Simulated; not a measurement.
Run report: Si$_{2}$AsH$_{9}$S, geometry relaxation

The run: geometry relaxation of Si$_{2}$AsH$_{9}$S. Method and program: RKS PBE0-D4/def2-SVP.

The input holds or restrains some coordinates. Figures and captions count atoms from 1; the log counts them from 0 in places.

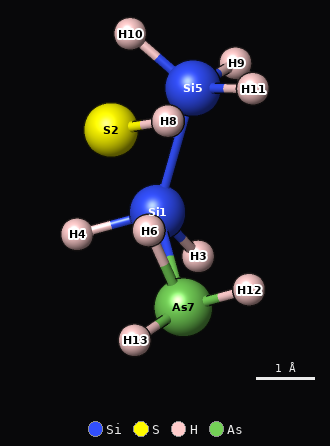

Figure 1. The input geometry (ball-and-stick view, seen at an oblique angle; atoms are numbered from 1 in the order of the input). Bond lengths as drawn: As–H 1.49 to 1.63 Å, As–Si 2.48 Å, H–S 1.32 Å, H–Si 1.46 to 1.49 Å and Si–Si 2.35 Å.

Input
```yaml
crystal:
  periodic: [false, false, false]
  atoms:
    - {symbol: Si, position_ang: [-1.284400, 0.587600, 0.465600]}
    - {symbol: S, position_ang: [1.103300, -1.869700, 0.135800]}
    - {symbol: H, position_ang: [-2.076700, 1.817000, 0.245100]}
    - {symbol: H, position_ang: [-2.310200, -0.445100, 0.687700]}
    - {symbol: Si, position_ang: [0.773600, 0.563300, 1.608600]}
    - {symbol: H, position_ang: [-0.023500, -0.879600, -1.120300]}
    - {symbol: As, position_ang: [-1.004100, 0.117800, -1.954800]}
    - {symbol: H, position_ang: [2.203700, -1.529700, -0.517700]}
    - {symbol: H, position_ang: [0.642600, 1.817200, 2.409100]}
    - {symbol: H, position_ang: [0.893300, -0.470300, 2.625800]}
    - {symbol: H, position_ang: [1.895400, 0.871700, 0.721500]}
    - {symbol: H, position_ang: [0.287200, 0.555700, -2.550200]}
    - {symbol: H, position_ang: [-1.100100, -1.136100, -2.756300]}
basis:
  gaussian: {orbitals: def2-SVP}
hamiltonian: {xc: pbe0, dispersion: d4}
relax: {f_tol: 0.04, max_steps: 150, escape_saddle: false, constraints: [{distance: [0, 6]}, {distance: [1, 5]}, {distance: [0, 1]}, {distance: [5, 6]}]}
```

Machine: 8 threads of Arm Neoverse V2, 23 GiB of memory available, shared host.

Run as:
```bash
dft run in.yaml --threads 8 --pin off --events-out ev --progress --plain --max-ram 19148MiB
```

Output
```
Functional definition: PBE0
  name "PBE0"
  cite "Adamo & Barone, J. Chem. Phys. 110, 6158 (1999) doi:10.1063/1.478522"
  cite "Perdew, Burke & Ernzerhof, Phys. Rev. Lett. 77, 3865 (1996) doi:10.1103/PhysRevLett.77.3865"
  parent pbe
  parameter a = 0.25
  parameter kappa = 0.804
  parameter beta = 0.06672455060314922
  exchange = (1 - a)*pbe_x(kappa = kappa, mu = beta*pi^2/3) + a*exact_x
  correlation = pbe_c(beta = beta)
1351 factors; integrals over basis functions are off by at most 3.7e-4 eV
mean field evaluation 1: about -87540.4081 eV, gradient 2.1e1 eV
mean field evaluation 2: about -87535.8287 eV, gradient 3.9e1 eV
mean field evaluation 4: about -87541.9030 eV, gradient 1.2e0 eV
mean field evaluation 8: about -87541.9153 eV, gradient 1.9e-2 eV
mean field evaluation 16: about -87541.9153 eV, gradient 4.2e-5 eV
mean field -87541.91533716 eV, -3217.1060505992 hartree, gradient 4.2e-5 eV, S^2 0.000000; 0 other end points of the search recorded, 0 dependent functions left out
the calculation of the forces begins
reference -87541.91536667 eV, -3217.1060516838 hartree; 43, 43 occupied and 88, 88 virtual orbitals, 1351 factors
relax step   1: F+E_penalty+E_count = -87542.25931126 eV  Δ(F+E_penalty+E_count) = +0.000e0 eV  max|allowed force component| = 6.915e-1 eV/Å  Δτ_max = 0.0000 Å  (26 SCF iters, accepted)
  distance Si 0 - As 6 held at 2.481454 Å   reaction = +5.8529e-1 eV/Å
  distance S 1 - H 5 held at 1.956467 Å   reaction = +7.5216e-1 eV/Å
  distance Si 0 - S 1 held at 3.442122 Å   reaction = +1.5207e-1 eV/Å
  distance H 5 - As 6 held at 1.628734 Å   reaction = -1.5371e0 eV/Å
these checks for a lower state are left out or cut short: starts, cluster_reference, orbital_swaps, neighbouring_geometries, increment
1351 factors; integrals over basis functions are off by at most 4.0e-4 eV
mean field -87542.08800035 eV, -3217.1123958544 hartree, gradient 1.6e-5 eV, S^2 0.000000; 0 other end points of the search recorded, 0 dependent functions left out
[... from here on the field's lines of each further geometry are left out, up to the last ...]
relax step   2: F+E_penalty+E_count = -87542.43240426 eV  Δ(F+E_penalty+E_count) = -1.731e-1 eV  max|allowed force component| = 5.549e-1 eV/Å  Δτ_max = 0.1952 Å  (30 SCF iters, accepted)
relax step   3: F+E_penalty+E_count = -87542.46974836 eV  Δ(F+E_penalty+E_count) = -3.734e-2 eV  max|allowed force component| = 2.500e-1 eV/Å  Δτ_max = 0.1069 Å  (26 SCF iters, accepted)
relax step   4: F+E_penalty+E_count = -87542.49839521 eV  Δ(F+E_penalty+E_count) = -2.865e-2 eV  max|allowed force component| = 1.469e-1 eV/Å  Δτ_max = 0.2000 Å  (30 SCF iters, accepted)
relax step   5: F+E_penalty+E_count = -87542.51152955 eV  Δ(F+E_penalty+E_count) = -1.313e-2 eV  max|allowed force component| = 1.598e-1 eV/Å  Δτ_max = 0.0864 Å  (26 SCF iters, accepted)
relax step   6: F+E_penalty+E_count = -87542.51944880 eV  Δ(F+E_penalty+E_count) = -7.919e-3 eV  max|allowed force component| = 8.637e-2 eV/Å  Δτ_max = 0.0542 Å  (26 SCF iters, accepted)
relax step   7: F+E_penalty+E_count = -87542.52447126 eV  Δ(F+E_penalty+E_count) = -5.022e-3 eV  max|allowed force component| = 6.904e-2 eV/Å  Δτ_max = 0.0547 Å  (26 SCF iters, accepted)
relax step   8: F+E_penalty+E_count = -87542.53028210 eV  Δ(F+E_penalty+E_count) = -5.811e-3 eV  max|allowed force component| = 9.062e-2 eV/Å  Δτ_max = 0.1353 Å  (29 SCF iters, accepted)
relax step   9: F+E_penalty+E_count = -87542.53139455 eV  Δ(F+E_penalty+E_count) = -1.112e-3 eV  max|allowed force component| = 4.967e-2 eV/Å  Δτ_max = 0.0195 Å  (26 SCF iters, accepted)
the calculation of the forces begins
reference -87542.18331202 eV, -3217.1158984938 hartree; 43, 43 occupied and 88, 88 virtual orbitals, 1351 factors
relax step  10: F+E_penalty+E_count = -87542.53174490 eV  Δ(F+E_penalty+E_count) = -3.504e-4 eV  max|allowed force component| = 1.593e-2 eV/Å  Δτ_max = 0.0250 Å  (26 SCF iters, accepted)
```

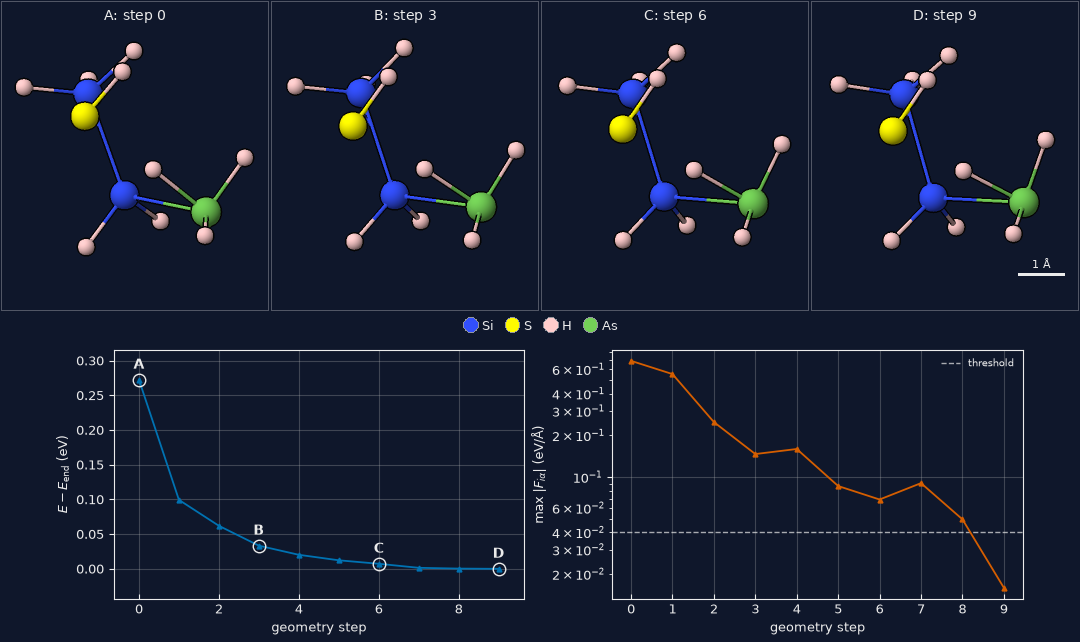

Figure 2. Frames of the restrained relaxation (ball-and-stick view, seen at a tilt) above the curves, on which the letters mark them (the first geometry is step 0 here and step 1 in the log).

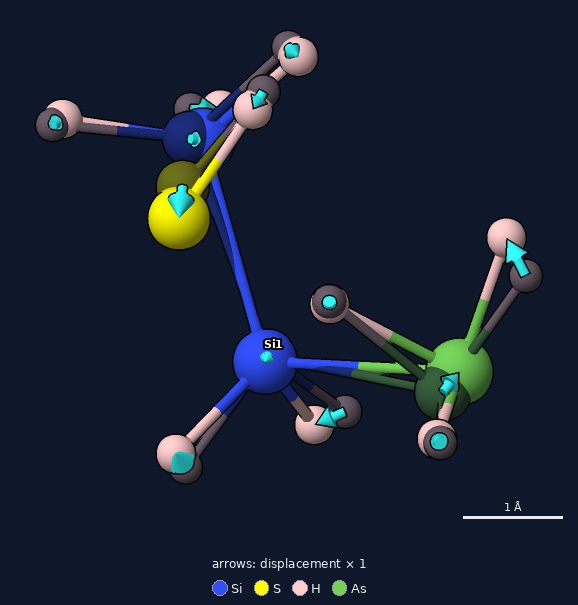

Figure 3. Start (faint) and end (solid) with the displacements as teal arrows, at true length (ball-and-stick view, seen at a tilt). The two geometries are laid on each other by the best rigid fit. The atom that moves furthest after the best rigid fit is H12 (0.44 Å). Largest moves by element: H 0.44 Å, S 0.39 Å, As 0.29 Å, Si 0.17 Å. Among the contacts that change: Si5–H10 1.455 → 1.485 Å, S2–H8 1.324 → 1.352 Å, As7–H12 1.488 → 1.508 Å, Si1–H3 1.479 → 1.497 Å. Among the angles that change: Si1–As7–H13 132.5° → 115.1°, H3–Si1–As7 94.2° → 102.7°, H12–As7–H13 95.1° → 102.2°. Over 9 geometry steps the energy falls by 0.272 eV. The largest force component goes from 0.69 to 0.016 eV/Å. (Atoms are counted from 1 in the order of the input.)

```
  distance Si 0 - As 6 held at 2.481454 Å   reaction = +5.6364e-1 eV/Å
  distance S 1 - H 5 held at 1.956467 Å   reaction = +1.0760e0 eV/Å
  distance Si 0 - S 1 held at 3.442122 Å   reaction = +2.6945e-1 eV/Å
  distance H 5 - As 6 held at 1.628734 Å   reaction = -2.1551e0 eV/Å
1351 factors; integrals over basis functions are off by at most 4.3e-4 eV
mean field -87542.18328343 eV, -3217.1158974430 hartree, gradient 8.3e-5 eV, S^2 0.000000; 1 other end points of the search recorded, 0 dependent functions left out
the calculation of the forces begins
reference -87542.18331202 eV, -3217.1158984938 hartree; 43, 43 occupied and 88, 88 virtual orbitals, 1351 factors
Total energy: -87542.53177350 eV, -3217.1287042168 hartree
Atom 0 at    -1.318505     0.494168     0.438360 Å, force     0.284901    -0.244863    -0.583829 eV/Å
Atom 1 at     0.863296    -2.128915    -0.017031 Å, force    -0.683623     0.950741    -0.543324 eV/Å
Atom 2 at    -2.251900     1.662276     0.513349 Å, force    -0.003441     0.000843    -0.003951 eV/Å
Atom 3 at    -2.081061    -0.771365     0.627529 Å, force     0.000746     0.002412    -0.002840 eV/Å
Atom 4 at     0.739860     0.717935     1.544022 Å, force     0.007382    -0.004875    -0.002092 eV/Å
Atom 5 at    -0.088063    -0.778595    -1.065512 Å, force     1.502591    -2.225646     1.798870 eV/Å
Atom 6 at    -0.826917     0.341164    -1.989097 Å, force    -1.075720     1.526443    -0.666197 eV/Å
Atom 7 at     2.035029    -1.652749    -0.494260 Å, force    -0.015934    -0.002130     0.001746 eV/Å
Atom 8 at     0.636094     2.068945     2.201947 Å, force    -0.003226     0.003963     0.005050 eV/Å
Atom 9 at     0.932838    -0.297671     2.610451 Å, force    -0.001801     0.000953    -0.000579 eV/Å
Atom 10 at     1.842830     0.817385     0.548099 Å, force    -0.000537     0.000815    -0.004120 eV/Å
Atom 11 at     0.636887     0.524463    -2.300299 Å, force    -0.010029    -0.001742     0.002226 eV/Å
Atom 12 at    -1.120289    -0.997241    -2.617658 Å, force    -0.001310    -0.006914    -0.000959 eV/Å
Dipole moment:    -0.294856     0.575643    -0.292721 e Å
```

Trajectory as extended XYZ (Å, eV, eV/Å), 10 frames, from step=1 to step=10
```
13
Properties=species:S:1:pos:R:3:forces:R:3 step=1 energy=-87542.25931
Si   -1.2844    0.5876    0.4656    0.0800  -0.1785  -0.8992
S     1.1033   -1.8697    0.1358   -1.2302  -0.1244  -0.2494
H    -2.0767    1.8170    0.2451   -0.0102   0.4397   0.2127
H    -2.3102   -0.4451    0.6877   -0.1091  -0.4439   0.2135
Si    0.7736    0.5633    1.6086   -0.0074  -0.0011  -0.2179
H    -0.0235   -0.8796   -1.1203    1.3733  -1.2512   1.3954
As   -1.0041    0.1178   -1.9548   -0.6967   1.0722  -0.4816
H     2.2037   -1.5297   -0.5177    0.5955   0.3004  -0.3720
H     0.6426    1.8172    2.4091   -0.2583   0.4690   0.1630
H     0.8933   -0.4703    2.6258   -0.0198  -0.4390   0.4275
H     1.8954    0.8717    0.7215    0.3529   0.1601  -0.3168
H     0.2872    0.5557   -2.5502    0.3031   0.4160  -0.0177
H    -1.1001   -1.1361   -2.7563   -0.3731  -0.4195   0.1424
13
Properties=species:S:1:pos:R:3:forces:R:3 step=2 energy=-87542.43240
Si   -1.2644    0.5474    0.4095    0.1645   0.0622  -0.5136
S     0.9971   -2.0285    0.0957   -0.0154   0.9139  -0.8422
H    -2.0136    1.8489    0.3505    0.0195  -0.0799   0.0505
H    -2.2442   -0.5328    0.7271    0.0705  -0.0777  -0.0851
Si    0.7925    0.5672    1.5812   -0.5549   0.1854   0.0321
H     0.0055   -0.8516   -1.1124    1.2471  -1.4891   1.3550
As   -0.9265    0.1341   -2.0138   -1.0022   0.8404  -0.2427
H     2.1029   -1.4287   -0.4488   -0.3287  -0.3419   0.2120
H     0.5460    1.8561    2.3476    0.0520   0.0229  -0.0329
H     0.8854   -0.4728    2.6263    0.1115  -0.0832   0.0696
H     1.9260    0.9073    0.6914    0.1595  -0.1079  -0.0834
H     0.3641    0.6612   -2.5752   -0.0041  -0.1250  -0.0303
H    -1.1705   -1.2081   -2.6794    0.0806   0.2800   0.1108
13
Properties=species:S:1:pos:R:3:forces:R:3 step=3 energy=-87542.46975
Si   -1.2631    0.5566    0.4105    0.0632  -0.0596  -0.5511
S     1.0212   -1.9967    0.0770   -0.2838   0.6322  -0.6868
H    -2.0188    1.8516    0.3699   -0.0208  -0.0627   0.0337
H    -2.2218   -0.5522    0.6955    0.0434  -0.0299  -0.0493
Si    0.7657    0.5866    1.6063   -0.1367   0.1545  -0.0662
H    -0.0160   -0.8535   -1.1252    1.4349  -1.4806   1.4145
As   -0.9428    0.1469   -2.0158   -0.9602   1.0776  -0.2590
H     2.1683   -1.5096   -0.4733   -0.2500  -0.1102   0.1113
H     0.5453    1.8891    2.3583    0.0059  -0.0197  -0.0343
H     0.8799   -0.4519    2.6571    0.0326  -0.0489   0.0072
H     1.9119    0.8828    0.7070    0.0618  -0.0518   0.0070
H     0.3577    0.6353   -2.5894    0.0048  -0.0840   0.0013
H    -1.1875   -1.1854   -2.6781    0.0049   0.0831   0.0716
13
Properties=species:S:1:pos:R:3:forces:R:3 step=4 energy=-87542.49840
Si   -1.2644    0.5361    0.4313    0.1170  -0.3261  -0.7374
S     0.9471   -2.0714    0.0331   -0.6036   0.7189  -0.4912
H    -2.1166    1.7666    0.4659   -0.0489  -0.0441   0.0249
H    -2.1150   -0.6890    0.5961    0.1044   0.1469   0.0659
Si    0.7643    0.6847    1.6096   -0.0733  -0.0174  -0.0427
H    -0.0242   -0.8242   -1.1196    1.4005  -1.7342   1.5012
As   -0.9002    0.2265   -2.0036   -0.9392   1.2852  -0.3744
H     2.1126   -1.6601   -0.5081    0.0380   0.0474  -0.0197
H     0.5381    2.0012    2.3113    0.0296   0.0292   0.0450
H     0.8886   -0.3597    2.6548    0.0109  -0.0255   0.0247
H     1.9510    0.9045    0.7400   -0.0292  -0.0626  -0.0747
H     0.4559    0.5715   -2.5549   -0.0064  -0.0242   0.0193
H    -1.2371   -1.0869   -2.6560    0.0002   0.0065   0.0591
13
Properties=species:S:1:pos:R:3:forces:R:3 step=5 energy=-87542.51153
Si   -1.2885    0.5336    0.4266    0.1676  -0.2963  -0.6028
S     0.9368   -2.0641    0.0423   -0.6644   0.7128  -0.5328
H    -2.1808    1.7368    0.5016    0.0044  -0.0700  -0.0317
H    -2.0972   -0.7172    0.6163    0.1010   0.1598  -0.0478
Si    0.7461    0.6892    1.5869    0.0799  -0.0404  -0.0369
H    -0.0147   -0.7979   -1.1062    1.3879  -1.8165   1.5601
As   -0.8576    0.2691   -2.0028   -1.0284   1.2442  -0.4399
H     2.1021   -1.6524   -0.4957    0.0724   0.0498  -0.0222
H     0.5653    2.0173    2.2809    0.0366   0.0114   0.0208
H     0.8828   -0.3558    2.6330   -0.0198   0.0273   0.0301
H     1.9216    0.8478    0.6818   -0.0884   0.0148  -0.0022
H     0.5210    0.5457   -2.5478   -0.0636  -0.0304   0.1063
H    -1.2367   -1.0521   -2.6171    0.0146   0.0334  -0.0010
13
Properties=species:S:1:pos:R:3:forces:R:3 step=6 energy=-87542.51945
Si   -1.2875    0.5332    0.4259    0.1558  -0.2981  -0.6161
S     0.9230   -2.0762    0.0349   -0.6468   0.7751  -0.5574
H    -2.2050    1.7175    0.4961    0.0363  -0.0417  -0.0178
H    -2.0790   -0.7232    0.6091    0.0464   0.0830  -0.0165
Si    0.7488    0.6912    1.5836    0.0569   0.0143  -0.0209
H    -0.0292   -0.8029   -1.1051    1.3861  -1.8740   1.6132
As   -0.8528    0.2773   -2.0038   -1.0047   1.3298  -0.4423
H     2.0829   -1.6247   -0.4860    0.0495   0.0159  -0.0063
H     0.5944    2.0230    2.2800    0.0247  -0.0110  -0.0151
H     0.8876   -0.3471    2.6369   -0.0096   0.0151  -0.0028
H     1.9035    0.8380    0.6507   -0.0586   0.0077   0.0229
H     0.5475    0.5362   -2.5014   -0.0766  -0.0457   0.0580
H    -1.2341   -1.0425   -2.6211    0.0404   0.0296   0.0011
13
Properties=species:S:1:pos:R:3:forces:R:3 step=7 energy=-87542.52447
Si   -1.2909    0.5166    0.4318    0.2037  -0.2836  -0.6228
S     0.8929   -2.1101    0.0076   -0.6925   0.8479  -0.5246
H    -2.2140    1.6940    0.5105    0.0082  -0.0195  -0.0190
H    -2.0711   -0.7456    0.6027    0.0316   0.0592   0.0077
Si    0.7488    0.7107    1.5758    0.0008  -0.0303  -0.0106
H    -0.0561   -0.8023   -1.0955    1.4634  -1.9853   1.6716
As   -0.8439    0.3000   -1.9994   -1.0877   1.4109  -0.5069
H     2.0600   -1.6375   -0.4757    0.0608   0.0220  -0.0239
H     0.6076    2.0470    2.2597    0.0223   0.0052  -0.0095
H     0.9018   -0.3236    2.6309    0.0054   0.0058  -0.0025
H     1.8853    0.8356    0.6209   -0.0196   0.0028   0.0042
H     0.5715    0.5433   -2.4528   -0.0062  -0.0404   0.0549
H    -1.1917   -1.0283   -2.6166    0.0097   0.0052  -0.0186
13
Properties=species:S:1:pos:R:3:forces:R:3 step=8 energy=-87542.53028
Si   -1.3120    0.4939    0.4401    0.2901  -0.2170  -0.6219
S     0.8632   -2.1333   -0.0230   -0.6600   0.9622  -0.5359
H    -2.2478    1.6590    0.5131   -0.0130   0.0192   0.0041
H    -2.0745   -0.7708    0.6126   -0.0204  -0.0369   0.0301
Si    0.7438    0.7205    1.5490    0.0103  -0.0346  -0.0023
H    -0.0860   -0.7810   -1.0710    1.5082  -2.1944   1.7680
As   -0.8343    0.3364   -1.9898   -0.9972   1.5482  -0.6599
H     2.0403   -1.6286   -0.4574   -0.0299  -0.0188  -0.0017
H     0.6499    2.0694    2.2133   -0.0053  -0.0035  -0.0177
H     0.9219   -0.3024    2.6120    0.0125   0.0092  -0.0094
H     1.8456    0.8067    0.5486   -0.0132   0.0105   0.0257
H     0.6255    0.5288   -2.3296   -0.0757  -0.0161   0.0286
H    -1.1355   -0.9987   -2.6180   -0.0064  -0.0282  -0.0078
13
Properties=species:S:1:pos:R:3:forces:R:3 step=9 energy=-87542.53139
Si   -1.3152    0.4943    0.4390    0.2963  -0.2358  -0.6016
S     0.8617   -2.1320   -0.0210   -0.6644   0.9625  -0.5421
H    -2.2495    1.6611    0.5118   -0.0079   0.0132   0.0029
H    -2.0776   -0.7702    0.6242   -0.0124  -0.0196   0.0062
Si    0.7426    0.7167    1.5459   -0.0062  -0.0096  -0.0043
H    -0.0848   -0.7792   -1.0708    1.5007  -2.2125   1.7875
As   -0.8311    0.3393   -1.9898   -1.0425   1.5340  -0.6568
H     2.0375   -1.6404   -0.4727   -0.0227  -0.0131   0.0005
H     0.6393    2.0674    2.2042    0.0024   0.0037   0.0035
H     0.9290   -0.3009    2.6121    0.0044   0.0043  -0.0058
H     1.8461    0.8131    0.5498   -0.0027   0.0008   0.0044
H     0.6303    0.5287   -2.3160   -0.0422  -0.0100   0.0145
H    -1.1281   -0.9981   -2.6168   -0.0027  -0.0177  -0.0090
13
Properties=species:S:1:pos:R:3:forces:R:3 step=10 energy=-87542.53175
Si   -1.3185    0.4942    0.4384    0.2849  -0.2449  -0.5838
S     0.8633   -2.1289   -0.0170   -0.6836   0.9507  -0.5433
H    -2.2519    1.6623    0.5133   -0.0034   0.0008  -0.0040
H    -2.0811   -0.7714    0.6275    0.0007   0.0024  -0.0028
Si    0.7399    0.7179    1.5440    0.0074  -0.0049  -0.0021
H    -0.0881   -0.7786   -1.0655    1.5026  -2.2256   1.7989
As   -0.8269    0.3412   -1.9891   -1.0757   1.5264  -0.6662
H     2.0350   -1.6527   -0.4943   -0.0159  -0.0021   0.0017
H     0.6361    2.0689    2.2019   -0.0032   0.0040   0.0050
H     0.9328   -0.2977    2.6105   -0.0018   0.0010  -0.0006
H     1.8428    0.8174    0.5481   -0.0005   0.0008  -0.0041
H     0.6369    0.5245   -2.3003   -0.0100  -0.0017   0.0022
H    -1.1203   -0.9972   -2.6177   -0.0013  -0.0069  -0.0010
```

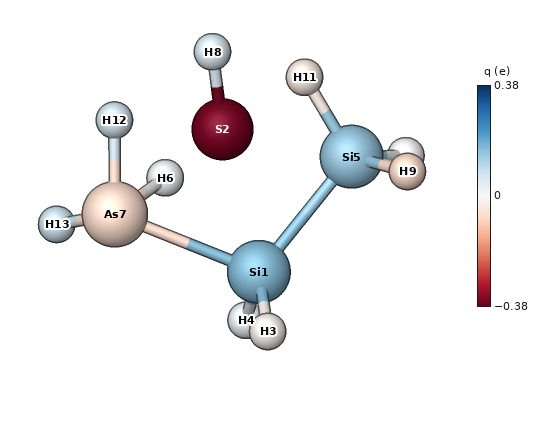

Figure 4. Mulliken charges, as the colour of each atom (ball-and-stick view, seen at a tilt; atoms are numbered from 1 in the order of the input). By element: Si +0.14 to +0.16, S −0.36, H −0.07 to +0.08 and As −0.06 e.

Results in brief

- outcome: converged under the restraints of the input
- total energy: −87542.5318 eV
- mean-field energy: −87542.1833 eV
- dispersion energy: −0.3485 eV
- SCF solution under orbital rotations: stable
- largest force (length of the vector) at the end, held atoms and coordinates included: 3.232 eV/Å
- dipole moment: 3.41 D
- wall time: 15 s (CPU time 96 s)
- peak memory: 0.36 GiB
